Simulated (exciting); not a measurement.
Consider Ba2ZrO4, space group I4/mmm.

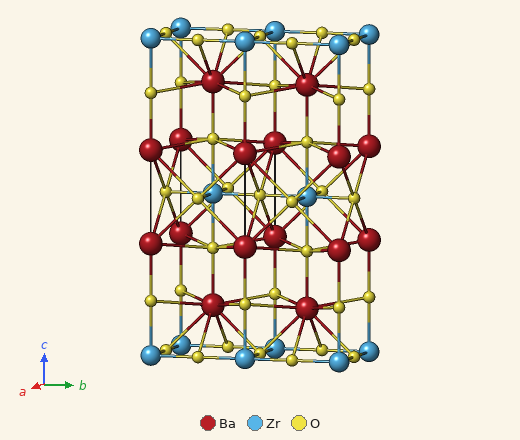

The structure (barium red, zirconium blue, oxygen yellow). 1×2×1 conventional cells are drawn. Some periodic images of atoms are drawn too.

```xyz
7
Lattice="-2.1023 2.1023 6.7935 2.1023 -2.1023 6.7935 2.1023 2.1023 -6.7935" Properties=species:S:1:pos:R:3 pbc="T T T"
Ba    0.0000    0.0000    8.7989
Ba    0.0000    0.0000    4.7881
Zr    0.0000    0.0000    0.0000
O     2.1023    0.0000    0.0000
O     0.0000    2.1023    0.0000
O     0.0000    0.0000   11.2500
O     0.0000    0.0000    2.3370
```

Absorber: atom 1, with 1 O at 2.45 Å, 4 O at 2.91 Å and 4 O at 2.99 Å (9-fold, site symmetry 4mm). Method: exciting, all-electron LAPW+lo, LDA, exchange and screened direct term (singlet BSE), 2×2×3 shifted k points, 70 conduction bands, |G+q| up to 3 bohr⁻¹ (2 in the exchange term), full RPA screening with nempty = 103, Lorentzian half width 1.66 eV.

What does the Ba L₃ spectrum look like, and is there a bound core exciton?

Bound core exciton? Undecided on this mesh: the first bright state (over 5 % of the brightest) lies at -0.26 eV from the Kohn–Sham onset and at -0.60 eV from the lowest bare transition of its own mesh; weaker or dark states reach down to -5.36 eV. Maxima (height): 1.5 eV (1.00) and 19.3 eV (0.29).

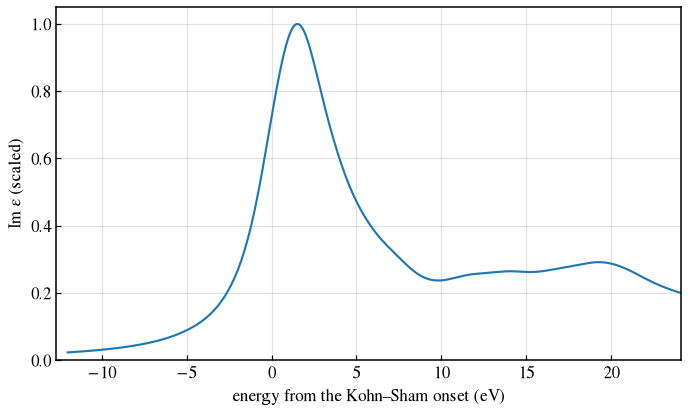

Energy from the Kohn–Sham onset, core level to the lowest empty state found on the meshes used; Im ε in relative units.

Binding energies aren't converged on 12 k points, and fine structure above the first lines is partly noise of the mesh. Exchange and the short-range direct term aren't converged in the kernel cutoff. The zero comes from the unshifted 3×3×4 ground-state mesh; it is exact only where the band minimum lies on that mesh. The conduction states carry no spin here, so the exchange coupling to the spinor core hole is only partly held. This core level is treated alone, with no coupling to its spin–orbit partner. The structure is a published determination, not relaxed.

Measured cost of this study's runs, whether or not they are used above (exciting, LDA, LAPW, Ba2ZrO4, 7 atoms), on shared hosts:

| run | k-mesh | empty bands | hardware | runs | wall time |
| --- | --- | --- | --- | --- | --- |
| SCF | 3×3×4 | – | 4 MPI ranks of Arm Neoverse V1 | 2 | 2.7 to 2.9 min each |
| core-level BSE | 2×2×3 | 70 | 4 MPI ranks of Arm Neoverse V1 | 1 | 21 min |
| independent-particle core spectrum, from stored matrix elements | 2×2×3 | 70 | 4 threads of Arm Neoverse V1 | 1 | 3 s |
| core-level BSE without the direct term, from stored matrix elements | 2×2×3 | 70 | 4 threads of Arm Neoverse V1 | 1 | 21 s |

Each time is that of one step. Some steps read the files of earlier runs, which need not all be listed here.

[Banner, clock and machine lines of the logs are left out without a mark of their own.]

[Logs are printed without paths, hosts, clocks, repeated set-up lines and the standing remarks that a program may print on its own settings, such as how far it seeks lower states.]

[Hosts, paths, dates, database ids (printed as entryN), source tags and the programs' standing remarks are cut or masked in the printed files.]
